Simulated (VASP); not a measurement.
# How the atoms of SnS vibrate

Herzenbergite (SnS) in the orthorhombic space group Pnma, a = 11.009 Å, b = 3.957 Å and c = 4.182 Å. The arrows show how the atoms move in one of the vibrations at the zone centre; half a period later all arrows turn round. Modes computed with LDA in VASP (2 × 6 × 6 k-points), at the computed lattice constants.

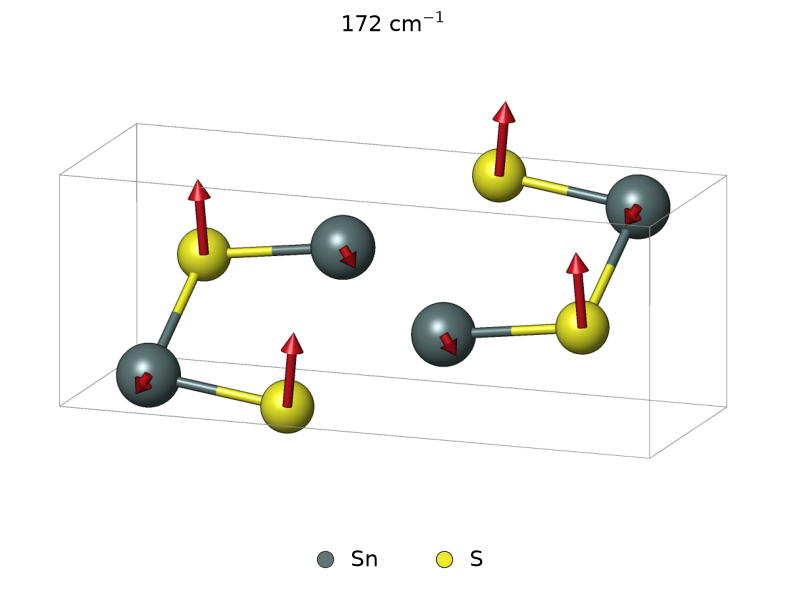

The mode at 172 cm⁻¹: S has 72 % of the kinetic energy.

Measured cost: 2.7 min on 8 MPI ranks of Intel Xeon 6975P-C (Granite Rapids), shared host (VASP, finite displacements, LDA, SnS, 8 atoms, k-mesh 2×6×6, cutoff 450 eV).
